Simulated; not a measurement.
# λ, α²F and ρ(T) of Ba (Im-3m), part 2 of 3

Wanted: the electron–phonon coupling λ, α²F(ω) and the phonon-limited resistivity of Ba (Im-3m), on meshes from cheap to dear.

DFT PBE, scalar-relativistic, plane waves, PAW; PAW set soft_1.

So far, coupling constant λ: step 3 (resistivity: q 2×2×2, k 6×6×6, scattering 12×12×12) 0.249. Also resistivity at 300 K (μΩ cm): step 3 32.9. The relaxed cell has a = 5.013 Å (conventional setting).

## (4) Resistivity: q 3×3×3, k 9×9×9, scattering 12×12×12

The next rung changes the q mesh, which sets the reach of the force constants and couplings; the k mesh of the density and its response; the phonon self-energy between the q points, now taken in.

input.yaml reads:

```yaml
crystal:
  lattice:
    - [-2.5065, 2.5065, 2.5065]
    - [2.5065, -2.5065, 2.5065]
    - [2.5065, 2.5065, -2.5065]
  atoms:
    - { symbol: Ba, position: [0.0, 0.0, 0.0] }
kpoints:
  mp_grid: { grid: [9, 9, 9] }
hamiltonian:
  xc: pbe
  pseudopotentials: { kind: paw, paw: { folder: soft_1 } }
scf:
  occupations: { method: methfessel_paxton, width: 0.2 }
output:
  eigenvalues: true
phonons:
  method: dfpt
  qmesh: [3, 3, 3]
  temperatures: { t_max: 1000, t_step: 50 }
  qpath:
    path:
      - [[0.0, 0.0, 0.0], [0.5, -0.5, 0.5], [0.0, 0.0, 0.5], [0.0, 0.0, 0.0], [0.25, 0.25, 0.25], [0.5, -0.5, 0.5]]
      - [[0.25, 0.25, 0.25], [0.0, 0.0, 0.5]]
    npoints: 6
  electrical_resistivity:
    mesh: [12, 12, 12]
    temperatures: [20.0, 50.0, 80.0, 100.0, 150.0, 200.0, 273.0, 300.0, 400.0, 500.0, 600.0, 800.0]
  superconductivity: { mesh: [12, 12, 12] }
```

Started as:

```
dft run input.yaml --threads 16 --pin off --max-ram 92160MiB --backend cuda --events-out ev --progress --plain --runs-dir out --max-vram 78GiB
```

Numbers of over 12 decimals in the logs are rounded to 6 here.

Output:

```text
[...]
Crystal: 1 atoms, lattice volume = 62.989 Å³
Basis set: ecut = 420 eV, 1253 PW (Γ), exchange–correlation on 60×60×60 points (8 copies of the dense FFT grid, shifted against one another)
Bands: 9, of which v1, the nominal top of the filled ones, is band 5 counted from 1 (4 counted from 0)
Symmetry: 48 space group operations
k-points: 35 of 729
[...]
0.13      0.000         0.000    none_found    none_found    none_found    none_found     none_found
      0.14      0.000         0.000    none_found    none_found    none_found    none_found     none_found
      0.16      0.000         0.000    none_found    none_found    none_found    none_found     none_found
      0.20          -             -    none_found    none_found    none_found    none_found     none_found
  none_found: no transition down to 0.1 K
[...]
vibrations of 27 cells: unjudged by the run; compare a larger repeat
[...]
[key lines of the parts left out:]
SCF converged after 7 iterations
```

Elapsed: 16 s, on 1 × NVIDIA GB200 with 16 threads of Arm Neoverse V2, shared host; peak memory 3.5 GiB.

Numbers from this step:

* zero point energy: 0.009380 eV/cell
* highest frequency, solved or plainly interpolated: 75 cm⁻¹
* resistivity at 300 K: 29.13 μΩ cm
* coupling constant λ: 0.2146
* density of states at the Fermi level: 0.5742 states/eV a spin and cell
* log mean phonon energy ħω_log: 4.863 meV
* transport coupling constant λ_tr: 0.2044, 0.2044, 0.2044 (xx, yy, zz)
* Drude plasma energy: 2.761, 2.761, 2.761 eV (xx, yy, zz)
* resistivity times mean free path: 26.17, 26.17, 26.17 × 10⁻¹⁶ Ω m² (xx, yy, zz)
* second-moment phonon energy ħω₂: 5.586 meV
* coupling λ by branch: 0.13, 0.0471, 0.0372 (branches by rank of frequency)

Phonon-limited, linearised Boltzmann equation on a 12x12x12 mesh. Table of resistivity, along x by temperature:

```
temperature (K)  resistivity, along x (μΩ cm)
             20                         0.721
             50                          4.00
             80                          7.12
            100                          9.12
            150                          14.1
            200                          19.0
            273                          26.4
            300                          29.1
            400                          39.6
            500                          50.5
            600                          61.7
            800                          84.8
```

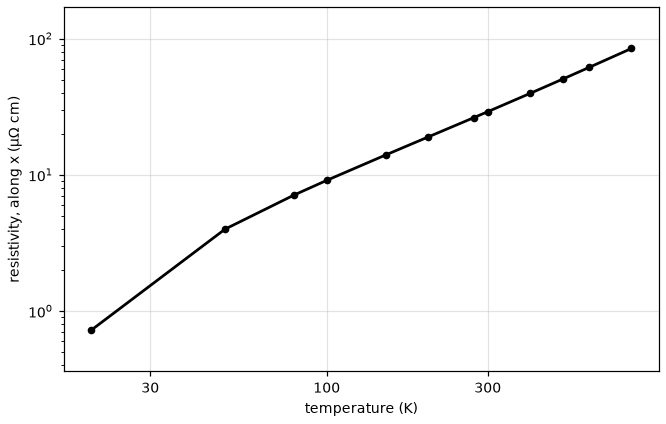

Resistivity, along x, plotted against temperature.

By its own test the run is not converged in the mesh. λ = 0.215 and 29.1 μΩ cm at 300 K, against 0.249 and 32.9 in the run with q 2×2×2, k 6×6×6, scattering 12×12×12 (-13.7 % and -11.5 %). The run's own test puts 12 % between its two finest meshes on the component of the resistivity at 300 K that moves most, more than that change; on the next coarser mesh the mean ρ changes by -13.3 % between the two runs, against -11.5 % on the finest. By the run's own test λ moves by 18 % between its two finest scattering meshes.

## (5) Electron–phonon run: q 4×4×4, k 12×12×12, scattering 16×16×16

The next rung changes the q mesh, which sets the reach of the force constants and couplings; the k mesh of the density and its response; the scattering mesh, which samples the Fermi surface.

input.yaml, the sections that differ from step 4:

```yaml
kpoints:
  mp_grid: { grid: [12, 12, 12] }
phonons:
  method: dfpt
  qmesh: [4, 4, 4]
  temperatures: { t_max: 1000, t_step: 50 }
  qpath:
    path:
      - [[0.0, 0.0, 0.0], [0.5, -0.5, 0.5], [0.0, 0.0, 0.5], [0.0, 0.0, 0.0], [0.25, 0.25, 0.25], [0.5, -0.5, 0.5]]
      - [[0.25, 0.25, 0.25], [0.0, 0.0, 0.5]]
    npoints: 6
  electrical_resistivity:
    mesh: [16, 16, 16]
    temperatures: [20.0, 50.0, 80.0, 100.0, 150.0, 200.0, 273.0, 300.0, 400.0, 500.0, 600.0, 800.0]
  superconductivity: { mesh: [16, 16, 16] }
# crystal, hamiltonian, scf, output: as in step 4
```

Output:

```text
[...]
Crystal: 1 atoms, lattice volume = 62.989 Å³
Basis set: ecut = 420 eV, 1253 PW (Γ), exchange–correlation on 60×60×60 points (8 copies of the dense FFT grid, shifted against one another)
Bands: 9, of which v1, the nominal top of the filled ones, is band 5 counted from 1 (4 counted from 0)
Symmetry: 48 space group operations
k-points: 72 of 1728
[...]
0.13      0.000         0.000    none_found    none_found    none_found    none_found     none_found
      0.14      0.000         0.000    none_found    none_found    none_found    none_found     none_found
      0.16      0.000         0.000    none_found    none_found    none_found    none_found     none_found
      0.20      0.000         0.000    none_found    none_found    none_found    none_found     none_found
  none_found: no transition down to 0.1 K
[...]
vibrations of 64 cells: unjudged by the run; compare a larger repeat
[...]
[key lines of the parts left out:]
SCF converged after 9 iterations
```

Elapsed: 30 s, on 1 × NVIDIA GB200 with 16 threads; peak memory 6.8 GiB.

Numbers from this step:

```yaml
zero_point_energy: 0.009403 eV/cell
highest_frequency_solved_or_plainly_interpolated: 75.21 cm⁻¹
debye_temperature_second_moment: 99 K
resistivity_at_300_k: 29.5 μΩ cm
coupling_constant_lambda: 0.2379
density_of_states_at_the_fermi_level: 0.6013 states/eV a spin and cell
log_mean_phonon_energy_omega_log: 4.876 meV
transport_coupling_constant_lambda_tr: 0.2188, 0.2188, 0.2188 (xx, yy, zz)
drude_plasma_energy: 2.801, 2.801, 2.801 eV (xx, yy, zz)
resistivity_times_mean_free_path: 25.32, 25.32, 25.32 × 10⁻¹⁶ Ω m² (xx, yy, zz)
second_moment_phonon_energy_omega: 5.614 meV
coupling_lambda_by_branch: 0.141, 0.0543, 0.0426 (branches by rank of frequency)
```

By its own test the run is not converged in the mesh. λ = 0.238 and 29.5 μΩ cm at 300 K, against 0.215 and 29.1 in the run with q 3×3×3, k 9×9×9, scattering 12×12×12 (+10.9 % and +1.3 %). The run's own test puts 16 % between its two finest meshes on the component of the resistivity at 300 K that moves most, more than that change.

## (6) Resistivity: q 4×4×4, k 16×16×16, scattering 20×20×20

The next rung changes the k mesh of the density and its response; the scattering mesh, which samples the Fermi surface.

input.yaml: that of step 5 with these lines changed.

```diff
@@ -8,3 +8,3 @@
 kpoints:
-  mp_grid: { grid: [12, 12, 12] }
+  mp_grid: { grid: [16, 16, 16] }
 hamiltonian:
@@ -26,4 +26,4 @@
   electrical_resistivity:
-    mesh: [16, 16, 16]
+    mesh: [20, 20, 20]
     temperatures: [20.0, 50.0, 80.0, 100.0, 150.0, 200.0, 273.0, 300.0, 400.0, 500.0, 600.0, 800.0]
-  superconductivity: { mesh: [16, 16, 16] }
+  superconductivity: { mesh: [20, 20, 20] }
```

Output:

```text
[...]
Crystal: 1 atoms, lattice volume = 62.989 Å³
Basis set: ecut = 420 eV, 1253 PW (Γ), exchange–correlation on 60×60×60 points (8 copies of the dense FFT grid, shifted against one another)
Bands: 9, of which v1, the nominal top of the filled ones, is band 5 counted from 1 (4 counted from 0)
Symmetry: 48 space group operations
k-points: 145 of 4096
[...]
0.13      0.000         0.000    none_found    none_found    none_found    none_found     none_found
      0.14      0.000         0.000    none_found    none_found    none_found    none_found     none_found
      0.16      0.000         0.000    none_found    none_found    none_found    none_found     none_found
      0.20      0.000         0.000    none_found    none_found    none_found    none_found     none_found
  none_found: no transition down to 0.1 K
[...]
vibrations of 64 cells: unjudged by the run; compare a larger repeat
[...]
[key lines of the parts left out:]
SCF converged after 9 iterations
```

Wall time 37 s (1 × NVIDIA GB200 with 16 threads); peak memory 6.7 GiB.

This step gave:

* highest frequency, solved or plainly interpolated: 75.31 cm⁻¹
* resistivity at 300 K: 29.44 μΩ cm
* coupling constant λ: 0.2286
* density of states at the Fermi level: 0.5893 states/eV a spin and cell
* log mean phonon energy ħω_log: 4.872 meV
* transport coupling constant λ_tr: 0.2105, 0.2105, 0.2105 (xx, yy, zz)
* Drude plasma energy: 2.789, 2.789, 2.789 eV (xx, yy, zz)
* resistivity times mean free path: 25.6, 25.6, 25.6 × 10⁻¹⁶ Ω m² (xx, yy, zz)
* second-moment phonon energy ħω₂: 5.611 meV
* coupling λ by branch: 0.136, 0.0525, 0.0404 (branches by rank of frequency)

By its own test the run is not converged in the mesh. λ = 0.229 and 29.4 μΩ cm at 300 K, against 0.238 and 29.5 in the run with q 4×4×4, k 12×12×12, scattering 16×16×16 (-3.9 % and -0.2 %).

## (7) Electron–phonon run: q 4×4×4, k 16×16×16, scattering 28×28×28

The next rung changes the scattering mesh, which samples the Fermi surface.

input.yaml: that of step 6 with these lines changed.

```diff
@@ -26,4 +26,4 @@
   electrical_resistivity:
-    mesh: [20, 20, 20]
+    mesh: [28, 28, 28]
     temperatures: [20.0, 50.0, 80.0, 100.0, 150.0, 200.0, 273.0, 300.0, 400.0, 500.0, 600.0, 800.0]
-  superconductivity: { mesh: [20, 20, 20] }
+  superconductivity: { mesh: [28, 28, 28] }
```

Output:

```text
[...]
Crystal: 1 atoms, lattice volume = 62.989 Å³
Basis set: ecut = 420 eV, 1253 PW (Γ), exchange–correlation on 60×60×60 points (8 copies of the dense FFT grid, shifted against one another)
Bands: 9, of which v1, the nominal top of the filled ones, is band 5 counted from 1 (4 counted from 0)
Symmetry: 48 space group operations
k-points: 145 of 4096
[...]
0.20      0.000         0.000    none_found    none_found    none_found    none_found     none_found
  none_found: no transition down to 0.1 K
[...]
converged in the mesh: between neighbouring meshes, the two finest first, λ moves by 0.42 % and 10.04 % and the anisotropic transition temperature over the full bandwidth at μ* = 0.13 by nothing (neither mesh has one) and nothing (neither mesh has one); converged means that the two finest part by at most 2.00 % and 5.00 %
  vibrations of 64 cells: unjudged by the run; compare a larger repeat
[...]
[key lines of the parts left out:]
SCF converged after 9 iterations
```

Elapsed: 66 s, on 1 × NVIDIA GB200 with 16 threads; peak memory 6.8 GiB; 12 min of CPU time.

Numbers from this step:

- resistivity at 300 K: 29.36 μΩ cm
- coupling constant λ: 0.2295
- density of states at the Fermi level: 0.5924 states/eV a spin and cell
- log mean phonon energy ħω_log: 4.88 meV
- transport coupling constant λ_tr: 0.2111, 0.2111, 0.2111 (xx, yy, zz)
- Drude plasma energy: 2.79, 2.79, 2.79 eV (xx, yy, zz)
- resistivity times mean free path: 25.5, 25.5, 25.5 × 10⁻¹⁶ Ω m² (xx, yy, zz)
- second-moment phonon energy ħω₂: 5.627 meV
- coupling λ by branch: 0.135, 0.0529, 0.0412 (branches by rank of frequency)

Solved on the 4×4×4 mesh alone; all other wavevectors are interpolated. The phonon branches at the labelled points (cm⁻¹):

```
    point  branch 1  branch 2  branch 3
        Γ         0         0         0
        H        75        75        75
        N        24        52        75
        Γ         0         0         0
        P        56        56        56
        H        75        75        75
jump to P        56        56        56
        N        24        52        75
```

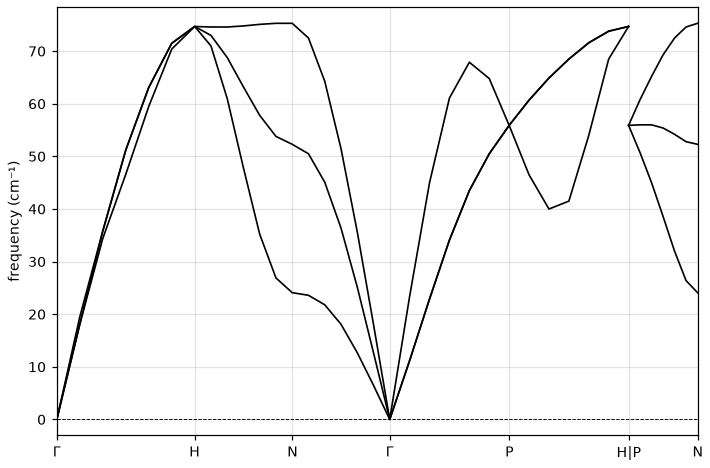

Phonon branches along the path.

By its own test the run is not converged in the mesh. λ = 0.230 and 29.4 μΩ cm at 300 K, against 0.229 and 29.4 in the run with q 4×4×4, k 16×16×16, scattering 20×20×20 (+0.4 % and -0.3 %).

## (8) The ladder

Times are for 1 × NVIDIA GB200 with 16 threads of Arm Neoverse V2, shared host. Results by setting:

```
no.                                       run  resistivity at 300 K (μΩ cm)  coupling constant λ  log mean phonon energy ħω_log (meV)  time  memory (GiB)
  1     q 2×2×2, k 6×6×6, scattering 12×12×12                         32.92               0.2487                                4.473  11 s           1.4
  2     q 3×3×3, k 9×9×9, scattering 12×12×12                         29.13               0.2146                                4.863  16 s           3.5
  3  q 4×4×4, k 12×12×12, scattering 16×16×16                          29.5               0.2379                                4.876  30 s           6.8
  4  q 4×4×4, k 16×16×16, scattering 20×20×20                         29.44               0.2286                                4.872  37 s           6.7
  5  q 4×4×4, k 16×16×16, scattering 28×28×28                         29.36               0.2295                                 4.88  66 s           6.8
```

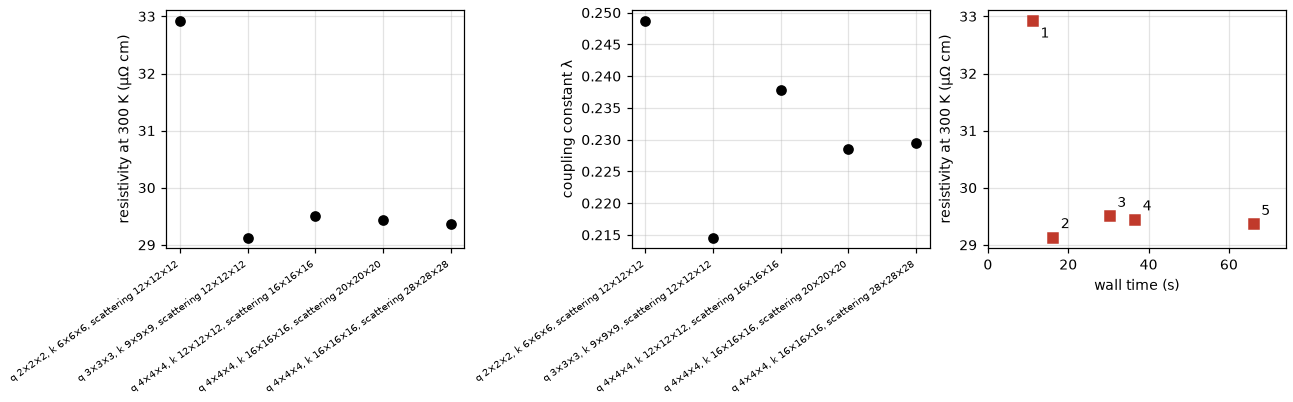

The series as plots; the last panel sets the first result against cost, with the runs numbered as in the table.

[end of part 2 of 3]

[Logs are printed without paths, hosts, clocks, repeated set-up lines and the standing remarks that a program may print on its own settings, such as how far it seeks lower states.]

[Hosts, paths, dates, database ids (printed as entryN), source tags and the programs' standing remarks are cut or masked in the printed files.]
